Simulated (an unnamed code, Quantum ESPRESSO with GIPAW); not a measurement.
**BaAlF5: NMR parameters from first principles**

Wanted: NMR shieldings and quadrupolar couplings for each site of BaAlF5.

Calculated with Quantum ESPRESSO with GIPAW 8.0dev (patched build); DFT, PBEsol, plane-wave PAW (pslibrary 1.0.0 recipes), scalar-relativistic, GIPAW; a patched development version of the program.

### Step 1. The starting structure

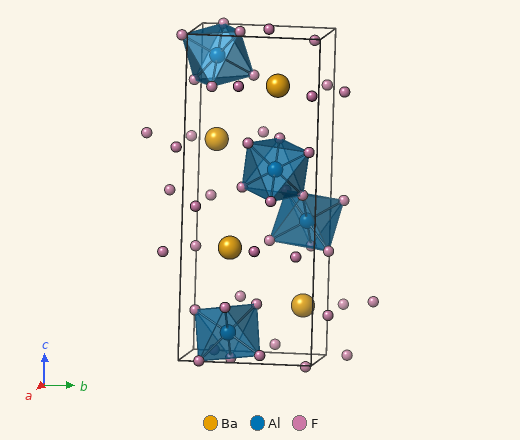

The cell as given, slightly off an axis (barium orange, aluminium blue, fluorine pink). Bonds to atoms that aren't drawn are left out. Some periodic images of atoms are drawn too.

The cell is an entry of the Crystallography Open Database; it need not be the form that is stable at ambient conditions.

This structure had its atoms relaxed beforehand (DFT, PBEsol, plane-wave PAW (pslibrary 1.0.0 recipes), Quantum ESPRESSO with GIPAW), starting from the database entry, since shieldings follow bond lengths closely.

### Step 2. Self-consistent run

GIPAW is a response on top of the ground state, so the wavefunctions come first. Their errors pass straight into the induced current, hence the tight threshold. No empty states are asked for: the response is solved without them. The mesh has a spacing of 0.46 Å⁻¹ at most. The PAW files were made with ld1.x from the pslibrary 1.0.0 recipes, with GIPAW reconstruction switched on (the recipe of F slightly mended, as the packaged one fails to give a sound file).

The input, scf.in:

```
&control
  calculation = 'scf'
  prefix = 'x'
  outdir = './tmp/'
  pseudo_dir = './'
/
&system
  ibrav = 0
  nat = 28
  ntyp = 3
  ecutwfc = 55
  ecutrho = 330
  nbnd = 96
/
&electrons
  conv_thr = 1.0d-10
  mixing_beta = 0.7
  electron_maxstep = 100
/
ATOMIC_SPECIES
  Ba 137.327 Ba.pbesol-spn-kjpaw_psl.1.0.0-gipaw.UPF
  Al 26.982 Al.pbesol-n-kjpaw_psl.1.0.0-gipaw.UPF
  F 18.998 F.pbesol-n-kjpaw_psl.1.0.0-gipaw.UPF
CELL_PARAMETERS angstrom
  4.93290000 0.00000000 0.00000000
  0.00000000 5.60540000 0.00000000
  0.00000000 0.00000000 13.71680000
ATOMIC_POSITIONS crystal
  Ba 0.27108787 0.16050966 0.65634923
  Ba 0.77108787 0.33949034 0.34365077
  Ba 0.22891213 0.83949034 0.15634923
  Ba 0.72891213 0.66050966 0.84365077
  Al 0.68718920 0.65240116 0.58557205
  Al 0.18718920 0.84759884 0.41442795
  Al 0.81281080 0.34759884 0.08557205
  Al 0.31281080 0.15240116 0.91442795
  F 0.47374601 0.84108221 0.50245373
  F 0.97374601 0.65891779 0.49754627
  F 0.02625399 0.15891779 0.00245373
  F 0.52625399 0.34108221 0.99754627
  F 0.40757438 0.64834173 0.67176754
  F 0.90757438 0.85165827 0.32823246
  F 0.09242562 0.35165827 0.17176754
  F 0.59242562 0.14834173 0.82823246
  F 0.80137081 0.91711435 0.64609471
  F 0.30137081 0.58288565 0.35390529
  F 0.69862919 0.08288565 0.14609471
  F 0.19862919 0.41711435 0.85390529
  F 0.36930892 0.03614910 0.33058228
  F 0.86930892 0.46385090 0.66941772
  F 0.13069108 0.96385090 0.83058228
  F 0.63069108 0.53614910 0.16941772
  F 0.06333973 0.10502598 0.47669795
  F 0.56333973 0.39497402 0.52330205
  F 0.43666027 0.89497402 0.97669795
  F 0.93666027 0.60502598 0.02330205
K_POINTS automatic
  3 3 1 0 0 0
```

Started as:

```bash
$ mpirun -np 4 pw.x -nk 2 -in scf.in > scf.out
```

What it wrote:

```text
[...]
as large as its charge; the limit is 4.5
     Functions over the limit replaced by smooth ones with the moment of the charge, as mend_augmentation asks: 4
     This moves results (see INPUT_PW). Waves and levels in the save fit builds from 8.0dev_s219 on
     using ibrav=0 with symmetry is DISCOURAGED, use correct ibrav instead

     bravais-lattice index     =            0
     lattice parameter (alat)  =       9.3218  a.u.
     unit-cell volume          =    2559.5188 (a.u.)^3
     number of atoms/cell      =           28
     number of atomic types    =            3
     number of electrons       =       192.00
     number of Kohn-Sham states=           96
     kinetic-energy cutoff     =      55.0000  Ry
     charge density cutoff     =     330.0000  Ry
     scf convergence threshold =      1.0E-10
     mixing beta               =       0.7000
     number of iterations used =            8  plain     mixing
     Exchange-correlation= SLA-PW-PSX-PSC
                           (   1   4  10   8   0   0   0)
[...]
Ba               10.00   137.32700     Ba( 1.00)
     Al                3.00    26.98200     Al( 1.00)
     F                 7.00    18.99800     F ( 1.00)

      4 Sym. Ops. (no inversion) found ( 3 have fractional translation)
[...]
number of k points=     4
[...]
Dense  grid:   259041 G-vectors     FFT dimensions: (  54,  64, 150)

     Smooth grid:   140949 G-vectors     FFT dimensions: (  48,  54, 128)

     Check: negative core charge=   -0.000002

     Initial potential from superposition of free atoms

     starting charge     191.9286, renormalised to     192.0000
     Starting wfcs are  116 randomized atomic wfcs

     Self-consistent Calculation

     iteration #  1     ecut=    55.00 Ry     beta= 0.70
     Davidson diagonalization with overlap
     ethr =  1.00E-02,  avg # of iterations =  2.0

     total energy              =   -3051.54430029 Ry
     estimated scf accuracy    <       2.81486297 Ry

     iteration #  2     ecut=    55.00 Ry     beta= 0.70
     Davidson diagonalization with overlap
     ethr =  1.47E-03,  avg # of iterations =  3.0

     total energy              =   -3052.46829514 Ry
     estimated scf accuracy    <       2.32323930 Ry

     iteration #  3     ecut=    55.00 Ry     beta= 0.70
     Davidson diagonalization with overlap
     ethr =  1.21E-03,  avg # of iterations =  2.0

     total energy              =   -3052.86032458 Ry
     estimated scf accuracy    <       0.02391885 Ry

[...]
total energy              =   -3052.87738750 Ry
[...]
iteration # 13     ecut=    55.00 Ry     beta= 0.70
     Davidson diagonalization with overlap
     ethr =  2.67E-12,  avg # of iterations =  2.0

     total energy              =   -3052.87738750 Ry
     estimated scf accuracy    <          1.2E-09 Ry

     iteration # 14     ecut=    55.00 Ry     beta= 0.70
     Davidson diagonalization with overlap
     ethr =  6.03E-13,  avg # of iterations =  2.0

     End of self-consistent calculation
     [one-electron energies left out]

!    total energy              =   -3052.87738750 Ry
     total all-electron energy =    -70986.745785 Ry
     estimated scf accuracy    <          8.6E-12 Ry

     The total energy is the sum of the following terms:
     one-electron contribution =    -463.46019486 Ry
     hartree contribution      =     360.33229852 Ry
     xc contribution           =    -281.95619646 Ry
     ewald contribution        =    -844.31464949 Ry
     one-center paw contrib.   =   -1823.47864520 Ry

     convergence has been achieved in  14 iterations
[...]
JOB DONE.
```

Run time: 2.3 min. Hardware: 4 MPI ranks of Arm Neoverse V1, shared host; peak memory 1.7 GiB; 9.1 min of CPU time.

It converged in 14 cycles to an estimated accuracy of 9e-12 Ry, on 4 irreducible k-points.

### Step 3. GIPAW: job nmr

The job finds the current that a weak uniform field induces (applied as a long wave, q_gipaw) and the field that this current makes at each nucleus. On atoms with p or d valence electrons much of the paramagnetic part arises close to the nucleus, where the PAW partial waves rebuild the true states. pawproj makes the reconstruction use the PAW data sets' own projectors.

The input, nmr.in:

```
&inputgipaw
  job = 'nmr'
  prefix = 'x'
  tmp_dir = './tmp/'
  restart_mode = 'from_scratch'
  verbosity = 'low'
  q_gipaw = 0.01
  spline_ps = .true.
  conv_threshold = 1.0d-11
  use_nmr_macroscopic_shape = .false.
  pawproj(1) = .true.
  pawproj(2) = .true.
  pawproj(3) = .true.
/
```

Started as:

```bash
$ mpirun -np 4 gipaw.x -in nmr.in > nmr.out
```

What it wrote:

```text
[banner, memory and clock lines left out]
[a note of our patched build left out]

     Parallelizing q-star over 1 images

     IMPORTANT: XC functional enforced from input :
     Exchange-correlation= PBESOL
                           (   1   4  10   8   0   0   0)
     Any further DFT definition will be discarded
     Please, verify this is what you really want

     In Ba.pbesol-spn-kjpaw_psl.1.0.0-gipaw.UPF the largest augmentation function (projectors 4 and 5, L = 2) is 20.3 times
     as large as its charge; the limit is 4.5
     Functions over the limit replaced by smooth ones with the moment of the charge, as in the saved run: 4

     Check: negative core charge=   -0.000002
[...]
projs nearly linearly dependent: l=0  n1,n2= 1, 2  s=  0.99040722
[...]
alpha_pv=     46.2787 eV

     spline_ps is .false., expect some extrapolation errors

     q-space interpolation up to    66.00 Rydberg

     GIPAW job: nmr
     NMR macroscopic correction: no
[...]
Computing the magnetic susceptibility     isolve=0    ethr=  0.1000E-10
     Starting from scratch
     k-point #    1 of     4      pool #  1    cpu time:       3.1
[...]
End of magnetic susceptibility calculation

     f-sum rule (1st term):
          -176.3588          0.0000          0.0000
             0.0000       -176.3769          0.0000
             0.0000          0.0000       -176.4155

     f-sum rule (2nd term):
            -6.1980          0.0000          0.0000
             0.0000         -6.1732          0.0000
             0.0000          0.0000         -6.1561

     f-sum rule (should be  -182.4960):
          -182.5569          0.0000          0.0000
             0.0000       -182.5501          0.0000
             0.0000          0.0000       -182.5716

[... susceptibilities left out ...]
     Contributions to the NMR chemical shifts: -------------------------------

     Macroscopic shape contribution in ppm:                    0.00
             0.0000          0.0000          0.0000
             0.0000          0.0000          0.0000
             0.0000          0.0000          0.0000

     Core contribution in ppm:

     Atom  1  Ba  pos: (  0.271088  0.182392  1.825095)  core sigma:        6128.20
     Atom  2  Ba  pos: (  0.771088  0.385773  0.955582)  core sigma:        6128.20
     Atom  3  Ba  pos: (  0.228912  0.953938  0.434757)  core sigma:        6128.20
     Atom  4  Ba  pos: (  0.728912  0.750557  2.345920)  core sigma:        6128.20
     Atom  5  Al  pos: (  0.687189  0.741343  1.628287)  core sigma:         765.91
     Atom  6  Al  pos: (  0.187189  0.963152  1.152390)  core sigma:         765.91
     Atom  7  Al  pos: (  0.812811  0.394987  0.237948)  core sigma:         765.91
     Atom  8  Al  pos: (  0.312811  0.173178  2.542728)  core sigma:         765.91
     Atom  9  F   pos: (  0.473746  0.955747  1.397161)  core sigma:         305.83
     Atom 10  F   pos: (  0.973746  0.748748  1.383515)  core sigma:         305.83
     Atom 11  F   pos: (  0.026254  0.180583  0.006823)  core sigma:         305.83
     Atom 12  F   pos: (  0.526254  0.387582  2.773854)  core sigma:         305.83
     Atom 13  F   pos: (  0.407574  0.736730  1.867968)  core sigma:         305.83
     Atom 14  F   pos: (  0.907574  0.967764  0.912708)  core sigma:         305.83
     Atom 15  F   pos: (  0.092426  0.399600  0.477630)  core sigma:         305.83
     Atom 16  F   pos: (  0.592426  0.168565  2.303047)  core sigma:         305.83
     Atom 17  F   pos: (  0.801371  1.042144  1.796580)  core sigma:         305.83
     Atom 18  F   pos: (  0.301371  0.662350  0.984096)  core sigma:         305.83
[...]
Atom 27  F   pos: (  0.436660  1.016985  2.715881)  core sigma:         305.83
     Atom 28  F   pos: (  0.936660  0.687509  0.064795)  core sigma:         305.83

     Bare contribution in ppm:

     Atom  1  Ba  pos: (  0.271088  0.182392  1.825095)  bare sigma:         108.25
[...]
Atom  2  Ba  pos: (  0.771088  0.385773  0.955582)  bare sigma:         108.25
[...]
Atom  3  Ba  pos: (  0.228912  0.953938  0.434757)  bare sigma:         108.25
[...]
Atom  4  Ba  pos: (  0.728912  0.750557  2.345920)  bare sigma:         108.25
[...]
Atom  5  Al  pos: (  0.687189  0.741343  1.628287)  bare sigma:         -18.80
[...]
Atom  6  Al  pos: (  0.187189  0.963152  1.152390)  bare sigma:         -18.80
[...]
Atom  7  Al  pos: (  0.812811  0.394987  0.237948)  bare sigma:         -18.80
[...]
Atom  8  Al  pos: (  0.312811  0.173178  2.542728)  bare sigma:         -18.80
[...]
Atom  9  F   pos: (  0.473746  0.955747  1.397161)  bare sigma:          89.87
[...]
Atom 10  F   pos: (  0.973746  0.748748  1.383515)  bare sigma:          89.87
[...]
Atom 11  F   pos: (  0.026254  0.180583  0.006823)  bare sigma:          89.87
[...]
Atom 12  F   pos: (  0.526254  0.387582  2.773854)  bare sigma:          89.87
[...]
Atom 13  F   pos: (  0.407574  0.736730  1.867968)  bare sigma:          81.78
[...]
Atom  7  Al  pos: (  0.812811  0.394987  0.237948)  para_lq sigma:          -8.17
[...]
Atom  8  Al  pos: (  0.312811  0.173178  2.542728)  para_lq sigma:          -8.17
[...]
Atom  9  F   pos: (  0.473746  0.955747  1.397161)  para_lq sigma:        -299.43
[...]
Atom 10  F   pos: (  0.973746  0.748748  1.383515)  para_lq sigma:        -299.43
[...]
Atom 11  F   pos: (  0.026254  0.180583  0.006823)  para_lq sigma:        -299.43
[...]
Atom 12  F   pos: (  0.526254  0.387582  2.773854)  para_lq sigma:        -299.43
[...]
Atom 13  F   pos: (  0.407574  0.736730  1.867968)  para_lq sigma:        -304.48
[...]
Atom 14  F   pos: (  0.907574  0.967764  0.912708)  para_lq sigma:        -304.48
[...]
Atom 15  F   pos: (  0.092426  0.399600  0.477630)  para_lq sigma:        -304.48
[...]
Atom 16  F   pos: (  0.592426  0.168565  2.303047)  para_lq sigma:        -304.48
[...]
Atom 17  F   pos: (  0.801371  1.042144  1.796580)  para_lq sigma:        -303.04
[...]
Atom 18  F   pos: (  0.301371  0.662350  0.984096)  para_lq sigma:        -303.04
[...]
Atom 27  F   pos: (  0.436660  1.016985  2.715881)  para_lq sigma:        -301.27
[...]
Atom 28  F   pos: (  0.936660  0.687509  0.064795)  para_lq sigma:        -301.27
[...]
Total NMR chemical shifts in ppm: ---------------------------------------
     (adopting the Simpson convention for anisotropy and asymmetry)-----------

     Atom  1  Ba  pos: (  0.271088  0.182392  1.825095)  Total sigma:        5363.30
          5340.4129         -6.2593         -2.6180
            -5.2479       5356.6547        -30.7043
             1.2335        -36.1259       5392.8261

     Ba      1    anisotropy:     74.27    eta:    0.2258
[...]
Atom  2  Ba  pos: (  0.771088  0.385773  0.955582)  Total sigma:        5363.30
[... its tensor is left out ...]
     Atom  3  Ba  pos: (  0.228912  0.953938  0.434757)  Total sigma:        5363.30
[... its tensor is left out ...]
     Atom  4  Ba  pos: (  0.728912  0.750557  2.345920)  Total sigma:        5363.30
[... its tensor is left out ...]
     Atom  5  Al  pos: (  0.687189  0.741343  1.628287)  Total sigma:         540.80
           534.9201          4.4832          3.8180
             5.6582        547.9764          8.6345
             2.6440          8.3610        539.5090

     Al      5    anisotropy:     21.35    eta:    0.0798
[...]
Atom  6  Al  pos: (  0.187189  0.963152  1.152390)  Total sigma:         540.80
[... its tensor is left out ...]
     Atom  7  Al  pos: (  0.812811  0.394987  0.237948)  Total sigma:         540.80
[... its tensor is left out ...]
     Atom  8  Al  pos: (  0.312811  0.173178  2.542728)  Total sigma:         540.80
[... its tensor is left out ...]
     Atom  9  F   pos: (  0.473746  0.955747  1.397161)  Total sigma:         294.98
           297.0601        -14.9429         22.8587
           -13.3637        284.3989         -2.6925
            22.4497         -4.6279        303.4836

     F       9    anisotropy:     47.58    eta:    0.5152
[...]
Atom 10  F   pos: (  0.973746  0.748748  1.383515)  Total sigma:         294.98
[... its tensor is left out ...]
     Atom 11  F   pos: (  0.026254  0.180583  0.006823)  Total sigma:         294.98
[... its tensor is left out ...]
     Atom 12  F   pos: (  0.526254  0.387582  2.773854)  Total sigma:         294.98
[... its tensor is left out ...]
     Atom 13  F   pos: (  0.407574  0.736730  1.867968)  Total sigma:         252.83
           242.8542          6.6673         14.3452
             7.6594        272.2222         -2.0123
            16.2344         -2.5915        243.4016

     F      13    anisotropy:    -38.99    eta:    0.6243
[...]
Atom 14  F   pos: (  0.907574  0.967764  0.912708)  Total sigma:         252.83
[... its tensor is left out ...]
     Atom 15  F   pos: (  0.092426  0.399600  0.477630)  Total sigma:         252.83
[... its tensor is left out ...]
     Atom 16  F   pos: (  0.592426  0.168565  2.303047)  Total sigma:         252.83
[... its tensor is left out ...]
     Atom 17  F   pos: (  0.801371  1.042144  1.796580)  Total sigma:         266.87
           294.6277         30.6164          2.4799
            27.6110        272.0689          9.4917
            -1.5141          4.9892        233.9269

     F      17    anisotropy:     71.92    eta:    0.4521
[...]
Atom 18  F   pos: (  0.301371  0.662350  0.984096)  Total sigma:         266.87
[... its tensor is left out ...]
     Atom 19  F   pos: (  0.698629  0.094185  0.406242)  Total sigma:         266.87
[... its tensor is left out ...]
     Atom 20  F   pos: (  0.198629  0.473979  2.374435)  Total sigma:         266.87
[... its tensor is left out ...]
     Atom 21  F   pos: (  0.369309  0.041077  0.919242)  Total sigma:         239.56
           249.2758         46.9438          5.9696
            46.7895        236.7128          8.1685
            13.3558         13.7009        232.6947

     F      21    anisotropy:     81.23    eta:    0.6233
[...]
Atom 22  F   pos: (  0.869309  0.527087  1.861434)  Total sigma:         239.56
[... its tensor is left out ...]
     Atom 23  F   pos: (  0.130691  1.095252  2.309581)  Total sigma:         239.56
[... its tensor is left out ...]
     Atom 24  F   pos: (  0.630691  0.609242  0.471096)  Total sigma:         239.56
[... its tensor is left out ...]
     Atom 25  F   pos: (  0.063340  0.119344  1.325543)  Total sigma:         244.58
           225.8594        -16.4171         38.3842
           -17.9480        228.4156        -11.5337
            38.0452        -10.7119        279.4614

     F      25    anisotropy:     88.54    eta:    0.4548
[...]
Atom 26  F   pos: (  0.563340  0.448821  1.455134)  Total sigma:         244.58
[... its tensor is left out ...]
     Atom 27  F   pos: (  0.436660  1.016985  2.715881)  Total sigma:         244.58
[... its tensor is left out ...]
     Atom 28  F   pos: (  0.936660  0.687509  0.064795)  Total sigma:         244.58
[... its tensor is left out ...]
```

Elapsed: 28 min, on 4 MPI ranks; peak memory 1.7 GiB; 1.9 h of CPU time.

The f-sum rule is met to 0.076 of 182.5 (0.04 %). Converged shieldings require that this miss be small, but a small miss does not prove them. This build smooths some augmentation functions of the files as it reads them, which, it says, moves results; by how much was not measured here.

From the symmetric part of each tensor, with principal values σ11 ≤ σ22 ≤ σ33: σ_iso is their mean, the span is σ33 − σ11 and the skew 3(σ_iso − σ22)/span. (gipaw.x prints an anisotropy in another convention.)

```csv
site,atom no.,atoms in cell,σ_iso (ppm),span (ppm),skew
Ba,1,4,5363,80,0.72
Al,5,4,540.8,21.9,0.90
F(1),9,4,295.0,55.7,0.41
F(2),13,4,252.8,47.1,-0.31
F(3),17,4,266.9,82.8,0.48
F(4),21,4,239.6,98.1,0.31
F(5),25,4,244.6,102.0,0.47
```

The macroscopic shape term is switched off. For a spherical sample the valence susceptibility of this run would add about 9 ppm to every site, a rough estimate, since the susceptibility converges slowly and lacks part of the PAW terms. Differences within the crystal don't depend on it, but shieldings of different compounds can't be compared to better than a few ppm without it.

In this run the largest span is that of F(5) (site symmetry 1), with principal values 201.6, 228.5 and 303.6 ppm.

How the isotropic values are made up (ppm). The core part is that of the free atom's core; bare is the current of the smooth valence states; the last two are what the PAW spheres add to the diamagnetic and the paramagnetic current:

```csv
site,core,bare,"reconstruction, dia","reconstruction, para"
Ba,6128.2,108.2,-38.4,-834.8
Al,765.9,-18.8,2.1,-208.4
F(1),305.8,89.9,43.5,-144.2
F(2),305.8,81.8,43.2,-178.0
F(3),305.8,84.4,43.3,-166.6
F(4),305.8,79.3,43.3,-188.9
F(5),305.8,80.3,43.3,-184.9
```

(Continued in part 2 of 2.)

[Banner, clock, file and message-heading lines were taken out of the pw.x and gipaw.x logs.]

[Logs are printed without paths, hosts, clocks, repeated set-up lines and the standing remarks that a program may print on its own settings, such as how far it seeks lower states.]

[Hosts, paths, dates, database ids (printed as entryN), source tags and the programs' standing remarks are cut or masked in the printed files.]

[Where no reference line passes its bar on scatter, no shift is given, so a measured shift of this compound may stand uncompared.]
